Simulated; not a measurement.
## AlP (F-43m): P_Al, q = 0

One charge state (0) of a antisite in AlP (F-43m), run in a cell of 64 host atoms with 1 Al taken out and 1 P put in.

Calculated with an electronic-structure code; plane-wave PAW DFT, LDA; relaxation and single points of a defect supercell.

## 1. Starting point

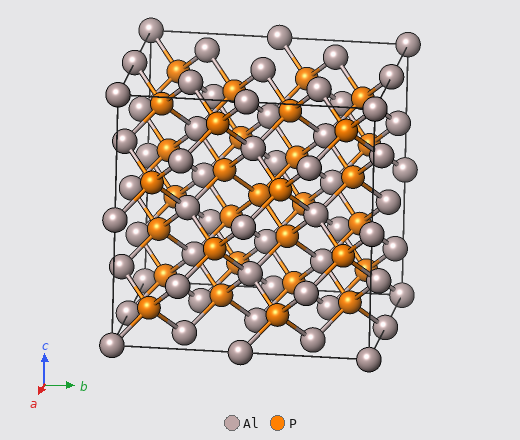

The cell as given, slightly off an axis (aluminium light grey, phosphorus orange). Bonds to atoms that aren't drawn are left out. Some periodic images of atoms are drawn too.

The cell holds 64 atoms: 31 Al and 33 P. Cell: a = 10.868 Å, b = 10.868 Å, c = 10.868 Å, α = 90.0°, β = 90.0°, γ = 90.0°. It derives from AlP (space group F-43m). Nearest the centre at fractional (0.500, 0.500, 0.500): P57 at 0.00 Å, P8 at 2.35 Å, P46 at 2.35 Å, P31 at 2.35 Å, P53 at 2.35 Å, Al58 at 3.84 Å, Al60 at 3.84 Å, Al59 at 3.84 Å.

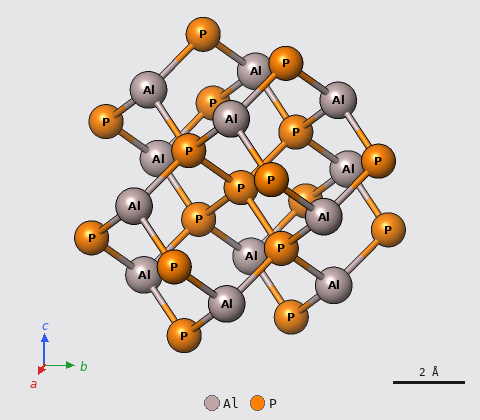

The atoms within 5 Å of the centre.

As a file:

```xyz
64
Lattice="10.8676 0.0000 0.0000 0.0000 0.0000 -10.8676 0.0000 10.8676 0.0000" Properties=species:S:1:pos:R:3 pbc="T T T"
Al    0.0000    0.0000    0.0000
Al    0.0000    2.7169   -2.7169
Al    2.7169    2.7169    0.0000
Al    2.7169    0.0000   -2.7169
P     1.3585    4.0754   -1.3585
P     1.3585    1.3585   -4.0754
P     4.0754    1.3585   -1.3585
P     4.0754    4.0754   -4.0754
Al    0.0000    5.4338    0.0000
Al    0.0000    8.1507   -2.7169
Al    2.7169    8.1507    0.0000
Al    2.7169    5.4338   -2.7169
P     1.3585    9.5092   -1.3585
P     1.3585    6.7923   -4.0754
P     4.0754    6.7923   -1.3585
P     4.0754    9.5092   -4.0754
Al    0.0000    0.0000   -5.4338
Al    0.0000    2.7169   -8.1507
Al    2.7169    2.7169   -5.4338
Al    2.7169    0.0000   -8.1507
P     1.3585    4.0754   -6.7923
P     1.3585    1.3585   -9.5092
P     4.0754    1.3585   -6.7923
P     4.0754    4.0754   -9.5092
Al    0.0000    5.4338   -5.4338
Al    0.0000    8.1507   -8.1507
Al    2.7169    8.1507   -5.4338
Al    2.7169    5.4338   -8.1507
P     1.3585    9.5092   -6.7923
P     1.3585    6.7923   -9.5092
P     4.0754    6.7923   -6.7923
P     4.0754    9.5092   -9.5092
Al    5.4338    0.0000    0.0000
Al    5.4338    2.7169   -2.7169
Al    8.1507    2.7169    0.0000
Al    8.1507    0.0000   -2.7169
P     6.7923    4.0754   -1.3585
P     6.7923    1.3585   -4.0754
P     9.5092    1.3585   -1.3585
P     9.5092    4.0754   -4.0754
Al    5.4338    5.4338    0.0000
Al    5.4338    8.1507   -2.7169
Al    8.1507    8.1507    0.0000
Al    8.1507    5.4338   -2.7169
P     6.7923    9.5092   -1.3585
P     6.7923    6.7923   -4.0754
P     9.5092    6.7923   -1.3585
P     9.5092    9.5092   -4.0754
Al    5.4338    0.0000   -5.4338
Al    5.4338    2.7169   -8.1507
Al    8.1507    2.7169   -5.4338
Al    8.1507    0.0000   -8.1507
P     6.7923    4.0754   -6.7923
P     6.7923    1.3585   -9.5092
P     9.5092    1.3585   -6.7923
P     9.5092    4.0754   -9.5092
P     5.4338    5.4338   -5.4338
Al    5.4338    8.1507   -8.1507
Al    8.1507    8.1507   -5.4338
Al    8.1507    5.4338   -8.1507
P     6.7923    9.5092   -6.7923
P     6.7923    6.7923   -9.5092
P     9.5092    6.7923   -6.7923
P     9.5092    9.5092   -9.5092
```

Known beforehand: the electronic dielectric constant, 8.31, and the static one, 10.54, computed on the host (DFPT, PBEsol, on the r2SCAN cell), and a cell off the functional's own equilibrium shifts the ionic part.

The cell's shortest repeat is 10.9 Å.

## 2. Geometry, LDA

Random displacements of about 0.05 Å break the site symmetry at the start, so that the relaxation can reach a distorted minimum if there is one. Forces are taken at the zone centre alone.

Contents of q0.relax_smeared/input.yaml:

```yaml
crystal:
  lattice:
    - [5.43381788, 0.0, 0.0]
    - [0.0, 0.0, -5.43381788]
    - [0.0, 5.43381788, 0.0]
  atoms:
    - { symbol: Al, position: [0.0, 0.0, 0.0] }
    - { symbol: Al, position: [0.0, 0.5, 0.5] }
    - { symbol: Al, position: [0.5, 0.0, 0.5] }
    - { symbol: Al, position: [0.5, 0.5, 0.0] }
    - { symbol: P, position: [0.25, 0.25, 0.75] }
    - { symbol: P, position: [0.25, 0.75, 0.25] }
    - { symbol: P, position: [0.75, 0.25, 0.25] }
    - { symbol: P, position: [0.75, 0.75, 0.75] }
  supercell: [2, 2, 2]
  defects: [{ substitution: { at: 56, symbol: P } }]
basis:
  ecutwfc: 420
  xc_grid: 2
hamiltonian:
  xc: lda
kpoints:
  mp_grid: { grid: [1, 1, 1] }
scf:
  occupations: { method: fermi_dirac, width: 0.01 }
  max_iter: 60
output:
  forces: true
  charged_corrections: { epsilon: 8.31, static_epsilon: 10.54 }
relax:
  f_tol: 0.01
  max_steps: 80
  random_displacement: { amplitude: 0.05, seed: 7519 }
checkpoint:
  write: "../q0.relax_smeared.run"
  compress: false
  write_wavefunctions: true
  write_every: 100000
```

The run is started by

```console
> dft run input.yaml --threads 4 --pin off --max-ram 9420MiB --backend cpu --events-out ev --progress --plain --runs-dir out
```

Numbers of over 12 decimals in the logs are rounded to 6 here.

Log:

```text
[... repeated set-up lines and file paths are left out, and long positions are rounded to six places ...]
Engine: dft, aarch64-unknown-linux-gnu
Pseudopotentials: kind: paw
Pseudopotential: Al, paw, valence charge 3, recommended cutoff 420 eV (normal), Al.paw
Pseudopotential: P, paw, valence charge 5, recommended cutoff 420 eV (normal), P.paw
Functional definition: SPW92
  exchange = slater_x
  correlation = pw_c
Crystal: 64 atoms, lattice volume = 1283.528 Å³
Basis set: ecut = 420 eV, 25173 PW (Γ), exchange–correlation on 150×150×150 points (8 copies of the dense FFT grid, shifted against one another)
Bands: 193, of which v1, the nominal top of the filled ones, is band 129 counted from 1 (128 counted from 0)
Symmetry: 1 space group operations
k-points: 1
Non-local potential: Al, projectors of the file, l = 0: 2, l = 1: 2, l = 2: 1
Non-local potential: P, projectors of the file, l = 0: 2, l = 1: 2, l = 2: 2
PAW form: soft (Blöchl's): semilocal exchange-correlation on the pseudo side does not see the compensation charge
PAW frozen core: Al, regenerated for the run's functional, and the local potential with it (the file was generated under x = pbe(κ = 0.804, μ = 0.219515), c = pbe(β = 0.066725))
PAW frozen core: P, regenerated for the run's functional, and the local potential with it (the file was generated under x = pbe(κ = 0.804, μ = 0.219515), c = pbe(β = 0.066725))
PAW one-centre angular grid: Al, 110 points (default); XC on 64 Gauss nodes
PAW one-centre angular grid: P, 110 points (default); XC on 64 Gauss nodes
Initial density: superposition of atomic densities (neutral atoms: chi_scale 0, normalization atom), corrected by the library's trained network
Initial wavefunctions: pseudopotential atomic-orbital guess
Functional: x = slater, c = lda
SCF iter   1: F=—  HF=-39887.616469 eV  |F-HF|=—  |Δ(HF+E_count)|=         —  Δρ=3.83e-3  dr2=2.02e-1  ethr=1.77e-3  ⟨swp⟩=8.0  Hψ=1042  notcnv=0  defer=40
preconditioner: auto → Resta (q_TF=auto, 2.088 Å⁻¹)  ε∞=4.9  [insulator: Δε(μ)=0.538 eV  Ē_g=8.466 eV  σ=0.010 eV  W_gap=1.00  n_scr=202 (ndim 8)  ℏωp=16.6 eV  f_vac=0.000  D(μ)=0.00/eV (n_scr^D=0)  ε∞_Penn≈4.9]
SCF iter   2: F=—  HF=-39887.559521 eV  |F-HF|=—  |Δ(HF+E_count)|=   5.69e-2  Δρ=2.08e-3  dr2=5.49e-2  ethr=7.84e-5  ⟨swp⟩=3.0  Hψ=312  notcnv=0  defer=55
SCF iter   3: F=—  HF=-39887.541893 eV  |F-HF|=—  |Δ(HF+E_count)|=   1.76e-2  Δρ=2.65e-4  dr2=1.36e-3  ethr=2.13e-5  ⟨swp⟩=3.0  Hψ=277  notcnv=0  defer=55
SCF iter   4: F=—  HF=-39887.540919 eV  |F-HF|=—  |Δ(HF+E_count)|=   9.74e-4  Δρ=6.94e-5  dr2=1.19e-4  ethr=5.28e-7  ⟨swp⟩=2.0  Hψ=330  notcnv=0  defer=55
SCF iter   5: F=—  HF=-39887.540904 eV  |F-HF|=—  |Δ(HF+E_count)|=   1.51e-5  Δρ=2.09e-5  dr2=1.29e-5  ethr=4.63e-8  ⟨swp⟩=2.0  Hψ=267  notcnv=0  defer=55
SCF iter   6: F=—  HF=-39887.540903 eV  |F-HF|=—  |Δ(HF+E_count)|=   1.35e-6  Δρ=8.79e-6  dr2=2.98e-6  ethr=9.69e-10  ⟨swp⟩=6.0  Hψ=658  notcnv=0
SCF iter   7: F=-39887.540902 eV  HF=-39887.540902 eV  |F-HF|=1.16e-7  |Δ(HF+E_count)|=   4.94e-7  Δρ=2.13e-6  dr2=1.66e-7  ethr=9.69e-10  ⟨swp⟩=5.0  Hψ=553  notcnv=0
SCF 1 converged in 7 iterations: F = -39887.540902 eV  dr2 = 1.66e-7
  greatest PAW one-centre occupation: 0.858 electrons in one spin orbital (limit 2), on the P atom at site 56 (counted from 0), in its partial waves of l = 0
relax step   1: F+E_penalty+E_count = -39887.54090235 eV  Δ(F+E_penalty+E_count) = +0.000e0 eV  max|allowed force component| = 9.881e-1 eV/Å  Δτ_max = 0.0000 Å  (7 SCF iters, dr2 threshold 2.50e-6 eV, accepted)
[... the SCF cycles and remarks between the steps are left out from here to the last step ...]
relax step   2: F+E_penalty+E_count = -39888.28485924 eV  Δ(F+E_penalty+E_count) = -7.440e-1 eV  max|allowed force component| = 3.538e-1 eV/Å  Δτ_max = 0.0523 Å  (5 SCF iters, dr2 threshold 6.10e-5 eV, accepted)
relax step   3: F+E_penalty+E_count = -39888.38451306 eV  Δ(F+E_penalty+E_count) = -9.965e-2 eV  max|allowed force component| = 8.925e-3 eV/Å  Δτ_max = 0.0307 Å  (5 SCF iters, dr2 threshold 7.82e-6 eV, accepted)
iter 1 solved again at ethr=1.49e-9 eV; its pass at ethr=3.10e-3 eV (dr2=3.86e-6 eV) is discarded
SCF iter   1: F=—  HF=-39888.384515 eV  |F-HF|=—  |Δ(HF+E_count)|=         —  Δρ=1.17e-5  dr2=3.86e-6  ethr=1.49e-9  ⟨swp⟩=1.0  Hψ=536  notcnv=0  defer=55
SCF iter   2: F=—  HF=-39888.384515 eV  |F-HF|=—  |Δ(HF+E_count)|=   4.99e-7  Δρ=5.78e-6  dr2=6.29e-7  ethr=1.49e-9  ⟨swp⟩=2.0  Hψ=210  notcnv=0  defer=55
SCF iter   3: F=—  HF=-39888.384515 eV  |F-HF|=—  |Δ(HF+E_count)|=   6.47e-9  Δρ=2.41e-6  dr2=1.21e-7  ethr=2.44e-10  ⟨swp⟩=3.0  Hψ=257  notcnv=0  defer=55
SCF iter   4: F=-39888.384515 eV  HF=-39888.384515 eV  |F-HF|=1.15e-9  |Δ(HF+E_count)|=   7.31e-9  Δρ=4.27e-7  dr2=4.90e-9  ethr=3.88e-11  ⟨swp⟩=4.0  Hψ=529  notcnv=0
SCF 4 converged in 4 iterations: F = -39888.384515 eV  dr2 = 4.90e-9
relax step   4: F+E_penalty+E_count = -39888.38451492 eV  Δ(F+E_penalty+E_count) = -1.856e-6 eV  max|allowed force component| = 8.815e-3 eV/Å  Δτ_max = 0.0000 Å  (4 SCF iters, accepted)
NSCF: frozen V_eff on 1 k-points
the band table was solved once a step of the walk had ended and its energy, with any forces and stress, was formed, with the checks that follow a solve (1243 applications of the Hamiltonian). They found nothing against the state; [...]
SCF converged after 4 iterations
Free energy (F): -39888.384515 eV
Harris-Foulkes:  -39888.384515 eV  (|F-HF|=1.15e-9)
Internal energy: -39888.384515 eV  (E = F + TS)
E sigma→0 (E₀):  -39888.384515 eV
Fermi energy:    6.158138 eV
--- Per-component energies (eV) ---
  E_band       = 139.154667
  E_kinetic    = 3082.471286
  E_local      = -2753.396471  (includes V_loc(G=0)·N_el)
  E_nonlocal   = 1518.287275
  E_hartree    = 815.235336
  E_xc         = -3252.494551
  E_vxc        = -2934.845613  (∫ρ·V_xc dr)
  E_paw        = -31571.620108  (= ΣΔE_a)
  E_vpaw       = -403.832459  (= ΣTr[D̂ρ^β])
  E_aug_tail   = -0.000013  (compensation charges beyond the density's cutoff)
  E_ewald      = -7732.467080
  E_core_change = 5.599812  (= ΣΔE_core)
  E_smearing   = -0.000000  (= −TS)
  E_closure    = 0.000000  (closes the sum)
  Σ components = -39888.384515   (vs F -39888.384515, Δ=0.00e0)
--- Forces (eV/Å), atoms counted from 1 ---
  atom   1  Al    -0.00082284     0.00098820    -0.00000964
  atom   2  Al    -0.00280725     0.00021859     0.00015884
  [... 5 atoms left out ...]
  atom   8  P      0.00355092     0.00607729    -0.00116110
  [... 3 atoms left out ...]
  atom  12  Al    -0.00200626     0.00102472    -0.00275177
  [... 6 atoms left out ...]
  atom  19  Al    -0.00247455    -0.00483115    -0.00073841
  [... 7 atoms left out ...]
  atom  27  Al     0.00124160     0.00491034     0.00121431
  [... 3 atoms left out ...]
  atom  31  P     -0.00097711     0.00203550     0.00003386
  [... 10 atoms left out ...]
  atom  42  Al    -0.00593856     0.00201977     0.00148362
  [... 1 atom left out ...]
  atom  44  Al     0.00100110     0.00238263     0.00138951
  [... 1 atom left out ...]
  atom  46  P      0.00244875     0.00872841     0.00709186
  [... 6 atoms left out ...]
  atom  53  P     -0.00278765     0.00425679    -0.00460230
  [... 3 atoms left out ...]
  atom  57  P      0.00113732    -0.00704455    -0.00235425
  [... 7 atoms left out ...]
  max |Σ_I F_I| component: 2.00e-5 eV/Å
--- Band table (eV) ---
  k-point 0: bands = ["-7.2145", "-6.3239", "-5.6683", "-5.6676", [... 185 left out ...] "10.9647", "10.9662", "10.9677", "11.0120"]
--- Relaxed structure (4 steps of the walk, 4 accepted, 0 SCFs on fresh bases) ---
  F+E_penalty+E_count = -39888.38451492 eV   max|allowed force component| = 8.815e-3 eV/Å
  atoms:
    - { symbol: Al, position: [-4.304323107750776e-5, 0.000367, 0.000844] }
    - { symbol: Al, position: [0.000626, 0.250408, 0.250930] }
    [... 5 atoms left out ...]
    - { symbol: P, position: [0.373978, 0.374208, 0.374728] }
    [... 3 atoms left out ...]
    - { symbol: Al, position: [0.250060, 0.250362, 0.501568] }
    [... 6 atoms left out ...]
    - { symbol: Al, position: [0.250117, 0.501106, 0.250987] }
    [... 7 atoms left out ...]
    - { symbol: Al, position: [0.250066, 0.499697, 0.750722] }
    [... 3 atoms left out ...]
    - { symbol: P, position: [0.374082, 0.626405, 0.626810] }
    [... 10 atoms left out ...]
    - { symbol: Al, position: [0.499410, 0.250641, 0.750699] }
    [... 1 atom left out ...]
    - { symbol: Al, position: [0.749884, 0.250554, 0.500080] }
    [... 1 atom left out ...]
    - { symbol: P, position: [0.625959, 0.374798, 0.626590] }
    [... 6 atoms left out ...]
    - { symbol: P, position: [0.625763, 0.626026, 0.375269] }
    [... 3 atoms left out ...]
    - { symbol: P, position: [0.499791, 0.500274, 0.500922] }
    [... 7 atoms left out ...]
```

Wall time 23 s (4 threads of Arm Neoverse V1, shared host); peak memory 0.99 GiB; 83 s of CPU time.

Relaxation path:

```
step  energy less that of the first step (eV)  largest force component (eV/Å)
   1                                   0.0000                          0.9881
   2                                  -0.7440                          0.3538
   3                                  -0.8436                          0.0089
   4                                  -0.8436                          0.0088
```

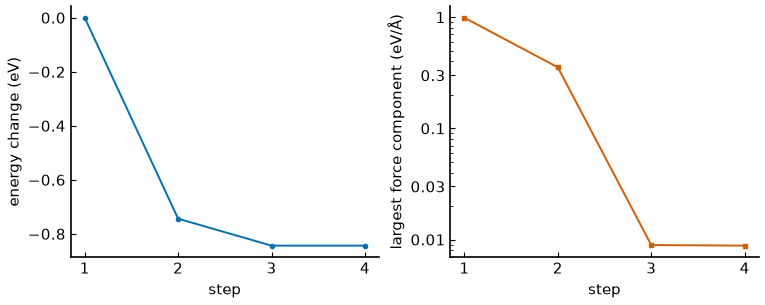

Energy and largest force along the relaxation.

The atoms that moved most (Å, from the sites as typed, ahead of the random displacement, the mean shift of all atoms taken out):

```
atom      dx      dy      dz  length
  P8  -0.011  -0.013   0.013   0.021
 P31  -0.010   0.010  -0.011   0.018
 P46   0.011   0.007   0.006   0.014
 P56  -0.009   0.003   0.010   0.013
 P53   0.009  -0.007  -0.007   0.013
 P54  -0.002   0.009   0.008   0.012
Al60  -0.003   0.011   0.002   0.012
 P47  -0.008  -0.001  -0.008   0.012
```

The largest force component ends at 0.0088 eV/Å, within the tolerance of 0.01 eV/Å. The energy fell by 0.84 eV, counted from the randomly displaced start.

Neighbours of P57 at the end:

```
atom  distance (Å)
 P46         2.367
 P53         2.368
 P31         2.370
  P8         2.372
Al42         3.838
Al27         3.839
Al19         3.839
Al50         3.839
Al12         3.840
Al28         3.840
Al60         3.841
Al44         3.841
Al51         3.841
Al34         3.841
Al58         3.842
Al59         3.844
```

[end of part 1 of 2]

[Logs are printed without paths, hosts, clocks, repeated set-up lines and the standing remarks that a program may print on its own settings, such as how far it seeks lower states.]

[Hosts, paths, dates, database ids (printed as entryN), source tags and the programs' standing remarks are cut or masked in the printed files.]

[A defect's name tells the site on which it was built; relaxed atoms can leave that site.]

[For some hosts the program warned that the k-mesh of the response run may be too coarse for force constants and the static dielectric constant; such warnings are not shown here.]
